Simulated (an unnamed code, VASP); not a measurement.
# Cross-check of TiS between VASP and the unnamed code

Aim: how closely do two programs agree when they are given the same cell, functional and k mesh?

Main program and level: unnamed code; plane waves, with VASP 6.6.1 beside it; relaxation of cell and atoms at PBEsol.

### Step 1. The structure

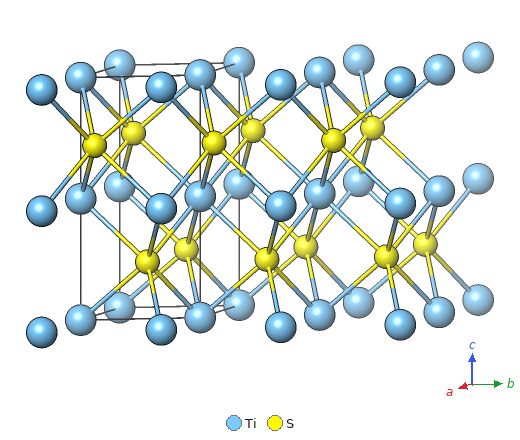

The starting structure, seen slightly off an axis (titanium blue, sulfur yellow). 2×3×1 cells are drawn. Bonds to atoms that aren't drawn are left out. Some periodic images of atoms are drawn too.

Coordinates:

```xyz
4
Lattice="3.2066 0.0000 0.0000 -1.6033 2.7770 0.0000 0.0000 0.0000 6.4166" Properties=species:S:1:pos:R:3 pbc="T T T"
Ti    0.0000    0.0000    3.2083
Ti    0.0000    0.0000    0.0000
S     1.6033    0.9257    4.8125
S     0.0000    1.8513    1.6042
```

### Step 2. VASP: relaxation of cell and atoms, PBEsol

The relaxed volume is the usual yardstick between codes: its relative difference is about their pressure difference at one cell divided by the bulk modulus.

Lines of VASP's logs that name or quote its potential files are left out.

INCAR reads:

```
SYSTEM = TiS
PREC = Accurate
ENCUT = 520
EDIFF = 1E-07
NELM = 100
ISMEAR = 1
SIGMA = 0.15
LREAL = .FALSE.
ALGO = Normal
GGA = PS
NBANDS = 24
LASPH = .TRUE.
LORBIT = 11
LWAVE = .FALSE.
LCHARG = .FALSE.
KPAR = 4
IBRION = 2
NSW = 50
ISIF = 3
EDIFFG = -0.005
```

POSCAR reads:

```
TiS
1.0
    3.2066255582      0.0000000000      0.0000000000
   -1.6033127791      2.7770191939      0.0000000000
    0.0000000000      0.0000000000      6.4166146790
Ti S
2 2
Direct
    0.0000000000      0.0000000000      0.5000000000
    0.0000000000      0.0000000000      0.0000000000
    0.6666666667      0.3333333333      0.7500000000
    0.3333333333      0.6666666667      0.2500000000
```

KPOINTS reads:

```
Automatic mesh
0
Gamma
16 16 8
0 0 0
```

Potentials, in the order of the species: Ti_sv and S (PBE family, release 64).

Command:

```console
$ mpirun -np 4 vasp_std
```

Numbers of over 12 decimals in the logs are rounded to 6 here.

The program printed:

```text
[banner, memory and clock lines left out]
running    4 mpi-ranks, on    1 nodes
 distrk:  each k-point on    1 cores,    4 groups
 distr:  one band on    1 cores,    1 groups

 POSCAR found type information on POSCAR TiS
 POSCAR found :  2 types and       4 ions
|                                                                             |
|               ----> ADVICE to this user running VASP <----                  |
|                                                                             |
|     You enforced a specific xc type in the INCAR file but a different       |
|     [... a line on the potential file left out ...]
|     I HOPE YOU KNOW WHAT YOU ARE DOING!                                     |
|                                                                             |

 LDA part: xc-table for (Slater+PW92), standard interpolation
 POSCAR, INCAR and KPOINTS ok, starting setup
 FFT: planning ... GRIDC
 FFT: planning ... GRID_SOFT
 FFT: planning ... GRID
 WAVECAR not read
 entering main loop
       N       E                     dE             d eps       ncg     rms          rms(c)
DAV:   1     0.401028459918E+03    0.40103E+03   -0.17861E+04  7200   0.171E+03
DAV:   2     0.123025190731E+02   -0.38873E+03   -0.38047E+03  7320   0.487E+02
DAV:   3    -0.325491557099E+02   -0.44852E+02   -0.44235E+02 12192   0.146E+02
DAV:   4    -0.350909624916E+02   -0.25418E+01   -0.25306E+01 10248   0.303E+01
DAV:   5    -0.351934799483E+02   -0.10252E+00   -0.10247E+00 10552   0.540E+00    0.189E+01
DAV:   6    -0.318004445922E+02    0.33930E+01   -0.22021E+01  9368   0.412E+01    0.688E+00
DAV:   7    -0.317826293185E+02    0.17815E-01   -0.15028E+00 10200   0.103E+01    0.466E+00
DAV:   8    -0.317698906195E+02    0.12739E-01   -0.14457E-01  8872   0.269E+00    0.116E+00
DAV:   9    -0.317686260027E+02    0.12646E-02   -0.19336E-02  9984   0.104E+00    0.454E-01
DAV:  10    -0.317695809893E+02   -0.95499E-03   -0.25960E-03  8688   0.495E-01    0.163E-01
DAV:  11    -0.317694930716E+02    0.87918E-04   -0.69527E-04 11080   0.235E-01    0.492E-02
DAV:  12    -0.317694941063E+02   -0.10347E-05   -0.48827E-05  9264   0.564E-02    0.989E-03
DAV:  13    -0.317694933195E+02    0.78681E-06   -0.28338E-06 10088   0.170E-02    0.790E-03
DAV:  14    -0.317694941621E+02   -0.84257E-06   -0.10376E-06  8672   0.924E-03    0.873E-04
DAV:  15    -0.317694941582E+02    0.38644E-08   -0.43217E-08  5768   0.176E-03
   1 F= -.31769494E+02 E0= -.31768386E+02  d E =-.317695E+02
 curvature:   0.00 expect dE= 0.000E+00 dE for cont linesearch  0.000E+00
 trial: gam= 0.00000 g(F)=  0.487E-47 g(S)=  0.280E-05 ort = 0.000E+00 (trialstep = 0.100E+01)
 search vector abs. value=  0.280E-05
 reached required accuracy - stopping structural energy minimisation
```

Hardware: 4 MPI ranks of Intel Xeon Platinum 8488C (Sapphire Rapids), shared host.

OUTCAR, selected parts (step 2):

```text
ion  position               nearest neighbor table
   1  0.000  0.000  0.500-   3 2.45   4 2.45   3 2.45   4 2.45   3 2.45   4 2.45
   2  0.000  0.000  0.000-   3 2.45   4 2.45   3 2.45   4 2.45   3 2.45   4 2.45
   3  0.667  0.333  0.750-   1 2.45   2 2.45   1 2.45   2 2.45   1 2.45   2 2.45
   4  0.333  0.667  0.250-   1 2.45   2 2.45   1 2.45   2 2.45   1 2.45   2 2.45

  LATTYP: Found a hexagonal cell.
 ALAT       =     3.2066255582
 C/A-ratio  =     2.0010489415

 Subroutine GETGRP returns: Found 24 space group operations
 (whereof 12 operations were pure point group operations)

The static configuration has the point symmetry D_3d.
 The point group associated with its full space group is D_6h.

 Found    150 irreducible k-points:

   k-points           NKPTS =    150   k-points in BZ     NKDIM =    150   number of bands    NBANDS=     24

   dimension x,y,z NGX =    24 NGY =   24 NGZ =   48
   dimension x,y,z NGXF=    48 NGYF=   48 NGZF=   96

   ENCUT  =  520.0 eV  38.22 Ry    6.18 a.u.   5.96  5.96 11.93*2*pi/ulx,y,z

   NELECT =      36.0000    total number of electrons

 k-points in reciprocal lattice and weights: Automatic mesh
   0.00000000  0.00000000  0.00000000       0.000
   0.06250000  0.00000000  0.00000000       0.003
   0.12500000  0.00000000  0.00000000       0.003
   0.18750000  0.00000000  0.00000000       0.003
   0.25000000  0.00000000  0.00000000       0.003
   0.31250000  0.00000000  0.00000000       0.003
   0.37500000  0.00000000  0.00000000       0.003
   0.43750000  0.00000000  0.00000000       0.003
   0.50000000  0.00000000  0.00000000       0.001
[...]
0.37500000  0.25000000  0.50000000       0.003
   0.31250000  0.31250000  0.50000000       0.003

 average (electrostatic) potential at core
       1 -70.5014       2 -70.5014       3 -82.4299       4 -82.4299

 E-fermi :  10.4002

 k-point     1 :       0.0000    0.0000    0.0000
  band No.  band energies     occupation
    ...
     17       9.0561      2.00000
     18      10.1156      2.02195
     19      10.1156      2.02195
     20      10.4361      0.60784
     21      10.4361      0.60784
     22      11.8661     -0.00000
     23      11.8661     -0.00000
     24      12.1255     -0.00000

 k-point     2 :       0.0625    0.0000    0.0000
  band No.  band energies     occupation
    ...
     15       7.9879      2.00000
     16       8.7090      2.00000
     17       8.8294      2.00000
     18      10.1736      2.05435
     19      10.2156      2.07091
     20      10.5776     -0.07033
     21      10.6869     -0.02109
     22      11.8481     -0.00000
     23      11.8816     -0.00000
     24      12.1424     -0.00000

 k-point     3 :       0.1250    0.0000    0.0000
  band No.  band energies     occupation
    ...
     15       7.3781      2.00000
     16       8.4132      2.00000
     17       8.4671      2.00000
     18      10.3415      1.60953
     19      10.3885      1.13189
     20      10.7724     -0.00252
     21      11.1671     -0.00000
     22      11.8012     -0.00000
     23      11.9828     -0.00000
     24      12.2035     -0.00000

  Total       -0.0077889     -0.0077889     -0.0105168      0.0000000      0.0000000      0.0000000
  in kB       -0.2184008     -0.2184008     -0.2948902      0.0000000      0.0000000      0.0000000
  external PRESSURE =      -0.2438972 kB  Pullay stress =       0.0000000 kB

  energy-cutoff  :      520.00
  volume of cell :       57.14
      direct lattice vectors                 reciprocal lattice vectors
     3.206625558  0.000000000  0.000000000     0.311854310  0.180049170  0.000000000
    -1.603312779  2.777019194  0.000000000     0.000000000  0.360098339  0.000000000
     0.000000000  0.000000000  6.416614679     0.000000000  0.000000000  0.155845418

 POSITION                                       TOTAL-FORCE (eV/Angst)
 -----------------------------------------------------------------------------------
      0.00000      0.00000      3.20831         0.000000      0.000000     -0.000000
      0.00000      0.00000      0.00000         0.000000      0.000000     -0.000000
      1.60331      0.92567      4.81246        -0.000000      0.000000     -0.000000
     -0.00000      1.85135      1.60415         0.000000     -0.000000      0.000000
 -----------------------------------------------------------------------------------
    total drift:                               -0.000000      0.000000      0.000000

  FREE ENERGIE OF THE ION-ELECTRON SYSTEM (eV)
  ---------------------------------------------------
  free  energy   TOTEN  =       -31.7694941582 eV

  energy  without entropy=      -31.7661705004  energy(sigma->0) =      -31.76838627

 reached required accuracy - stopping structural energy minimisation

 total charge
# of ion       s       p       d       tot
------------------------------------------
    1        2.158   6.149   2.053  10.360
    2        2.158   6.149   2.053  10.360
    3        1.310   2.441   0.000   3.751
    4        1.310   2.441   0.000   3.751
--------------------------------------------------
tot          6.935  17.181   4.106  28.222

[... 3 further parts left out ...]
```

CONTCAR:

```
TiS
   1.00000000000000
     3.2066255581999998    0.0000000000000000    0.0000000000000000
    -1.6033127790999999    2.7770191939000002    0.0000000000000000
     0.0000000000000000    0.0000000000000000    6.4166146790000003
  Ti              S
     2     2
Direct
     0.0000000000000000    0.0000000000000000    0.5000000000000000
     0.0000000000000000    0.0000000000000000    0.0000000000000000
     0.6666666667000030    0.3333333332999970    0.7500000000000000
     0.3333333332999970    0.6666666667000030    0.2500000000000000
```

### Step 3. The unnamed code: relaxation of cell and atoms, PBEsol

The unnamed code runs on its default PAW (the set named soft_2) files.

The same cell, functional, mesh and smearing now go to the unnamed code, which takes its cutoff from its data sets.

input.yaml reads:

```yaml
crystal:
  lattice:
    - [3.2066255582, 0.0, 0.0]
    - [-1.6033127791, 2.7770191939, 0.0]
    - [0.0, 0.0, 6.416614679]
  atoms:
    - { symbol: Ti, position: [0.0, 0.0, 0.5] }
    - { symbol: Ti, position: [0.0, 0.0, 0.0] }
    - { symbol: S, position: [0.6666666667, 0.3333333333, 0.75] }
    - { symbol: S, position: [0.3333333333, 0.6666666667, 0.25] }
hamiltonian:
  xc: pbesol
  pseudopotentials: { kind: paw }
kpoints:
  mp_grid: { grid: [16, 16, 8] }
scf:
  occupations: { method: methfessel_paxton, width: 0.15 }
relax:
  f_tol: 0.01
  max_steps: 60
  cell: { stress_tol: 0.05 }
output:
  forces: true
  stress: true
```

Command:

```console
$ dft run input.yaml --threads 4 --pin off --max-ram 9216MiB --backend cpu --events-out ev --progress --plain --runs-dir out
```

The program printed:

```text
Engine: dft, aarch64-unknown-linux-gnu
Pseudopotentials: kind: paw
Pseudopotential: Ti, paw, valence charge 12, recommended cutoff 420 eV (normal), Ti.paw
Pseudopotential: S, paw, valence charge 6, recommended cutoff 420 eV (normal), S.paw
Functional definition: PBEsol
  exchange = pbesol_x
  correlation = pbesol_c
Crystal: 4 atoms, lattice volume = 57.139 Å³
Basis set: ecut = 420 eV, 1113 PW (Γ), exchange–correlation on 48×48×90 points (8 copies of the dense FFT grid, shifted against one another)
Bands: 22, of which v1, the nominal top of the filled ones, is band 18 counted from 1 (17 counted from 0)
Symmetry: 24 space group operations
Space group: P63/mmc (ITA 194), of the structure as read, at distance tolerance 3.9e-5 Å
k-points: 150 of 2048
Non-local potential: Ti, projectors of the file, l = 0: 3, l = 1: 2, l = 2: 3, l = 3: 1
Non-local potential: S, projectors of the file, l = 0: 2, l = 1: 2, l = 2: 2
PAW form: soft (Blöchl's): semilocal exchange-correlation on the pseudo side does not see the compensation charge
PAW frozen core: Ti, regenerated for the run's functional, and the local potential with it (the file was generated under x = pbe(κ = 0.804, μ = 0.219515), c = pbe(β = 0.066725))
PAW frozen core: S, regenerated for the run's functional, and the local potential with it (the file was generated under x = pbe(κ = 0.804, μ = 0.219515), c = pbe(β = 0.066725))
PAW one-centre angular grid: Ti, 590 points (default); XC on 64 Gauss nodes
PAW one-centre angular grid: S, 110 points (default); XC on 64 Gauss nodes
Initial density: superposition of atomic densities (neutral atoms: chi_scale 0, normalization atom), corrected by the library's trained network
Initial wavefunctions: pseudopotential atomic-orbital guess
Functional: x = pbesol(κ = 0.804, μ = 0.123457), c = pbesol(β = 0.046)
SCF iter   1: F=—  HF=-6723.974758 eV  |F-HF|=—  |Δ(HF+E_count)|=         —  Δρ=7.81e-3  dr2=3.03e-2  ethr=1.77e-3  ⟨swp⟩=5.0  Hψ=14711  notcnv=0
preconditioner: auto → Kerker (q_TF=auto, 2.526 Å⁻¹)  [metal: Δε(μ)=0.004 eV  Ē_g=7.482 eV  σ=0.150 eV  W_gap=0.02  n_scr=22 (ndim 8)  ℏωp=22.0 eV  f_vac=0.000  D(μ)=2.65/eV (n_scr^D=22)]
SCF iter   2: F=—  HF=-6723.966149 eV  |F-HF|=—  |Δ(HF+E_count)|=   8.61e-3  S|Δr|=    0.00e0  Δρ=3.36e-3  dr2=6.15e-3  ethr=8.43e-5  ⟨swp⟩=2.7  Hψ=6808  notcnv=0
SCF iter   3: F=—  HF=-6723.964647 eV  |F-HF|=—  |Δ(HF+E_count)|=   1.50e-3  S|Δr|=    0.00e0  Δρ=1.03e-3  dr2=6.41e-4  ethr=1.71e-5  ⟨swp⟩=2.1  Hψ=4541  notcnv=0
SCF iter   4: F=—  HF=-6723.964473 eV  |F-HF|=—  |Δ(HF+E_count)|=   1.74e-4  S|Δr|=    0.00e0  Δρ=1.89e-4  dr2=1.82e-5  ethr=1.78e-6  ⟨swp⟩=2.0  Hψ=4740  notcnv=0
SCF iter   5: F=—  HF=-6723.964465 eV  |F-HF|=—  |Δ(HF+E_count)|=   7.75e-6  S|Δr|=    0.00e0  Δρ=3.45e-5  dr2=6.84e-7  ethr=5.05e-8  ⟨swp⟩=2.5  Hψ=4655  notcnv=0
SCF iter   6: F=-6723.964465 eV  HF=-6723.964465 eV  |F-HF|=3.74e-8  |Δ(HF+E_count)|=   3.61e-8  S|Δr|=    0.00e0  Δρ=8.98e-6  dr2=6.09e-8  ethr=2.78e-10  ⟨swp⟩=4.0  Hψ=10877  notcnv=0
SCF 1 converged in 6 iterations: F = -6723.964465 eV  dr2 = 6.09e-8
  greatest PAW one-centre occupation: 0.999 electrons in one spin orbital (limit 2), on the Ti atom at site 1 (counted from 0), in its partial waves of l = 0
relax step   1: F+E_penalty+E_count = -6723.96446526 eV  Δ(F+E_penalty+E_count) = +0.000e0 eV  max|allowed force component| = 4.742e-17 eV/Å  Δτ_max = 0.0000 Å  P = -0.258 GPa  Ω = 57.139 Å³  (6 SCF iters, dr2 threshold 1.00e-7 eV, accepted)
[...]
relax step   2: F+E_penalty+E_count = -6723.96455487 eV  Δ(F+E_penalty+E_count) = -8.962e-5 eV  max|allowed force component| = 7.748e-17 eV/Å  Δτ_max = 0.0000 Å  P = -0.048 GPa  Ω = 57.070 Å³  energy of the carried Pulay correction = +7.691e-6 eV  (3 SCF iters, dr2 threshold 3.54e-7 eV, accepted)
[...]
relax step   3: F+E_penalty+E_count = -6723.96454629 eV  Δ(F+E_penalty+E_count) = +8.585e-6 eV  max|allowed force component| = 7.864e-17 eV/Å  Δτ_max = 0.0000 Å  P = -0.048 GPa  Ω = 57.070 Å³  stress off target by 5.10e-2 GPa  SCF on the basis re-selected at this cell (its energy is not comparable with the rows above)  (5 SCF iters)
[...]
relax step   4: F+E_penalty+E_count = -6723.96455122 eV  Δ(F+E_penalty+E_count) = -4.929e-6 eV  max|allowed force component| = 4.857e-17 eV/Å  Δτ_max = 0.0000 Å  P = +0.007 GPa  Ω = 57.047 Å³  energy of the carried Pulay correction = +2.340e-6 eV  (4 SCF iters, dr2 threshold 6.51e-9 eV, accepted)
[...]
relax step   5: F+E_penalty+E_count = -6723.96454662 eV  Δ(F+E_penalty+E_count) = +4.596e-6 eV  max|allowed force component| = 4.857e-17 eV/Å  Δτ_max = 0.0000 Å  P = +0.007 GPa  Ω = 57.047 Å³  stress off target by 1.32e-2 GPa  SCF on the basis re-selected at this cell (its energy is not comparable with the rows above)  (3 SCF iters)
basis re-selected at this cell: Δ(F+E_penalty+E_count) = +4.596e-6 eV, ΔP = +0.000 GPa vs the last step (what re-selecting the basis moved, of the pressure what is left beyond the Pulay correction that the steps carried, after the strain that the cell walked since its last selection, with what the two solves' SCF thresholds leave and, on support functions, any second-order correction that the steps lacked; it is no m [...]
SCF converged after 3 iterations
Stability not checked: this state was not tested for a lower state beside it, because cold or Methfessel-Paxton smearing, or corrected tetrahedra, fill the levels in a way that the test cannot read (fill_not_monotonic; see scf.lower_state_search)
Free energy (F): -6723.964547 eV
Harris-Foulkes:  -6723.964547 eV  (|F-HF|=1.55e-11)
Internal energy: -6723.961186 eV  (E = F + TS)
E sigma→0 (E₀):  -6723.963706 eV
Entropy (-TS):   -0.003361 eV (-0.840 meV/atom)
Fermi energy:    14.308189 eV
--- Per-component energies (eV) ---
  E_band       = -235.369251
  E_kinetic    = 771.054034
  E_local      = -1802.152796  (includes V_loc(G=0)·N_el)
  E_nonlocal   = 75.513327
  E_hartree    = 749.372687
  E_xc         = -391.863799
  E_vxc        = -426.175192  (∫ρ·V_xc dr)
  E_paw        = -3214.418941  (= ΣΔE_a)
  E_vpaw       = -352.354069  (= ΣTr[D̂ρ^β])
  E_aug_tail   = 0.000226  (compensation charges beyond the density's cutoff)
  E_ewald      = -2911.868592
  E_core_change = 0.402667  (= ΣΔE_core)
  E_smearing   = -0.003361  (= −TS)
  E_closure    = 0.000000  (closes the sum)
  Σ components = -6723.964547   (vs F -6723.964547, Δ=0.00e0)
--- Forces (eV/Å), atoms counted from 1 ---
  atom   1  Ti     0.00000000     0.00000000     0.00000000
  atom   2  Ti    -0.00000000    -0.00000000    -0.00000000
  atom   3  S     -0.00000000     0.00000000     0.00000000
  atom   4  S      0.00000000    -0.00000000    -0.00000000
  max |Σ_I F_I| component: 9.25e-18 eV/Å
--- Stress (GPa, compression-positive) ---
        0.013216       0.000000      -0.000000
       -0.000000       0.013216      -0.000000
       -0.000000      -0.000000      -0.004560
  P = ⅓ Tr σ = 0.0073 GPa (0.073 kbar)
--- Relaxed structure (3 steps of the walk, 3 accepted, 2 SCFs on fresh bases) ---
  F+E_penalty+E_count = -6723.96454662 eV   max|allowed force component| = 4.857e-17 eV/Å   (the final SCF, on the basis selected at the relaxed cell)
  cell:  # Å, volume = 57.0475 Å³
    - [3.205498, 0.0, 0.0]
    - [-1.602749, 2.776043, 0.0]
    - [0.0, 0.0, 6.410837]
  atoms:
    - { symbol: Ti, position: [0, 0, 0.5] }
    - { symbol: Ti, position: [0, 0, 0] }
    - { symbol: S, position: [0.666667, 0.333333, 0.75] }
    - { symbol: S, position: [0.333333, 0.666667, 0.25] }
```

It took 11 s on 4 threads of Arm Neoverse V1, shared host; peak memory 0.48 GiB.

### Step 4. Differences

Known differences besides the PAW data sets themselves: both relaxations stop at a tolerance, which leaves soft axes loose, and VASP keeps its plane-wave basis; the cutoff is 420 eV in the unnamed code and 520 eV in VASP; the unnamed code makes its cores anew for this functional, VASP keeps those of its PBE data sets; the unnamed code adds a Pulay correction to the stress that steers its cell, VASP none. Total energies have different zeros and are not compared.

Both answers:

| quantity | unnamed code | VASP | difference |
| --- | --- | --- | --- |
| volume (Å³) | 57.05 | 57.14 | -0.16 % |
| edge a after relaxation, in the typed setting (Å) | 3.205 | 3.207 | -0.03 % |
| edge c after relaxation, in the typed setting (Å) | 6.411 | 6.417 | -0.09 % |

The walks stopped with 0.01 GPa left in the unnamed code and -0.02 GPa in VASP; each walk ends within a tolerance, so the volume difference is uncertain by about these residues over the bulk modulus, most in soft cells.

### Step 5. Summary of results

```
difference in volume (relaxation of cell and atoms, PBEsol) : -0.16 %
```

The difference in volume is -0.16 % (relaxation of cell and atoms, PBEsol), within the 1.2 % picked in this series as the mark of a large difference, as far as the stopping tolerances let one tell. How closely two codes agree says nothing of how well the functional describes the real material.

[Lines on the potential files, build, host, timing and source positions are cut from VASP's logs without a mark.]

[Logs are printed without paths, hosts, clocks, repeated set-up lines and the standing remarks that a program may print on its own settings, such as how far it seeks lower states.]

[Hosts, paths, dates, database ids (printed as entryN), source tags and the programs' standing remarks are cut or masked in the printed files.]
